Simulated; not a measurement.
## Single-point calculation of CH$_{4}$BSi

The run: single-point calculation of CH$_{4}$BSi, multiplicity 2. Method and program: UHF-CCSD(T), frozen core/def2-TZVPP.

The geometry comes from this level: PBE0-D4/def2-TZVP.

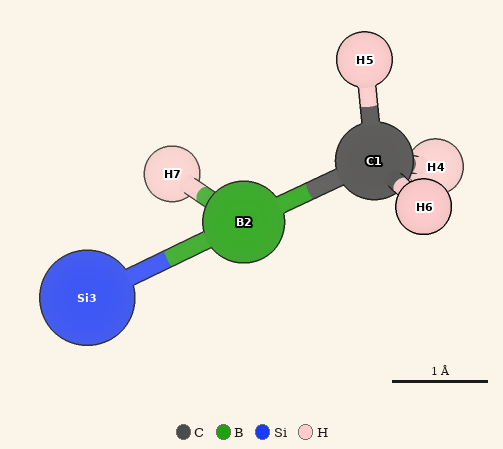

Figure 1. The structure (ball-and-stick view, seen at a tilt; atoms are numbered from 1 in the order of the input). Bond lengths as drawn: B–C 1.54 Å, B–H 1.36 Å, B–Si 1.85 Å and C–H 1.09 to 1.10 Å.

Input:
```yaml
crystal:
  periodic: [false, false, false]
  atoms:
    - {symbol: C, position_ang: [-0.741694, 0.724258, -0.350361]}
    - {symbol: B, position_ang: [0.130146, -0.512520, -0.047751]}
    - {symbol: Si, position_ang: [1.168369, -2.010230, 0.284562]}
    - {symbol: H, position_ang: [-1.531787, 0.841032, 0.399355]}
    - {symbol: H, position_ang: [-0.144458, 1.642142, -0.323239]}
    - {symbol: H, position_ang: [-1.213397, 0.655171, -1.332609]}
    - {symbol: H, position_ang: [0.777639, -0.556212, 1.146447]}
basis:
  gaussian: {orbitals: def2-TZVPP}
magnetization: {spin_polarized: true, initial_magnetization: 1}
correlation: {method: ccsd_t}
scf: {omitted_lower_state_checks: [cluster_reference]}
```

Run on 2 threads of Intel Xeon @ 2.50GHz, 11 GiB of memory available, shared host.

Launch command:
```bash
dft run in.yaml --threads 2 --pin off --events-out ev --progress --plain --max-ram 4352MiB
```

The program's output:
```
Functional definition: HF
  name "HF"
  cite "Fock, Z. Phys. 61, 126 (1930) doi:10.1007/BF01340294"
  parent pbe
  exchange = exact_x
  correlation = 0
these checks for a lower state are left out or cut short: cluster_reference
929 factors; integrals over basis functions are off by at most 9.4e-4 eV
mean field evaluation 1: about -9623.5250 eV, gradient 2.0e1 eV
mean field evaluation 2: about -9623.5298 eV, gradient 2.0e1 eV
mean field evaluation 4: about -9626.0563 eV, gradient 2.3e0 eV
mean field evaluation 8: about -9626.1354 eV, gradient 2.5e-2 eV
mean field evaluation 16: about -9626.1231 eV, gradient 6.8e-1 eV
mean field -9626.13536253 eV, -353.7539497442 hartree, gradient 1.1e-6 eV, S^2 0.766669; 4 other end points of the search recorded, 0 dependent functions left out
7 core orbitals not correlated: weight in the atoms' cores, before any rotation towards them, 1.000 or more for the frozen orbitals, at most 0.000 for the correlated occupied ones
reference -9626.13536253 eV, -353.7539497442 hartree; 8, 7 occupied and 145, 146 virtual orbitals, 929 factors
second order -9.97137200 eV of doubles, -0.00000000 eV of singles
cycle   1  -10.69474010 eV  change   -7.2e-1 eV  update   8.3e-2
cycle   2  -11.03207862 eV  change   -3.4e-1 eV  update   2.9e-2
cycle   3  -11.08122308 eV  change   -4.9e-2 eV  update   1.4e-2
cycle   4  -11.07827174 eV  change    3.0e-3 eV  update   6.2e-3
cycle   5  -11.07793082 eV  change    3.4e-4 eV  update   3.0e-3
cycle   6  -11.07805369 eV  change   -1.2e-4 eV  update   1.3e-3
cycle   7  -11.07832731 eV  change   -2.7e-4 eV  update   4.6e-4
cycle   8  -11.07847047 eV  change   -1.4e-4 eV  update   1.8e-4
cycle   9  -11.07845333 eV  change    1.7e-5 eV  update   8.4e-5
cycle  10  -11.07843263 eV  change    2.1e-5 eV  update   3.8e-5
cycle  11  -11.07844396 eV  change   -1.1e-5 eV  update   1.8e-5
```

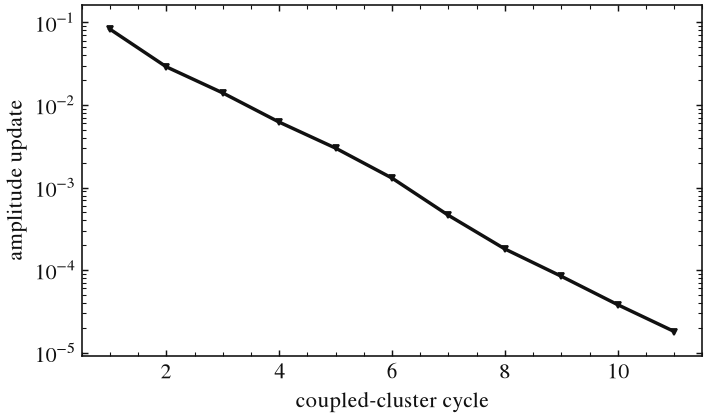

Figure 2. Convergence of the coupled-cluster equations: amplitude update against the coupled-cluster cycle. The residual falls at every step.

```
perturbative correction -0.49820594 eV, -0.0183087307 hartree
Total energy: -9637.71201243 eV, -354.1793837811 hartree
Checks for a lower state left out: cluster_reference
```

Results in brief:

- outcome: converged
- total energy: −9637.7120 eV
- mean-field energy: −9626.1354 eV
- CCSD correlation: −11.0784 eV
- (T) correction: −0.4982 eV
- T1 diagnostic: 0.018
- ⟨S²⟩: 0.767
- SCF solution under orbital rotations: stable
- wall time: 46 s (CPU time 90 s)
- peak memory: 2.7 GiB
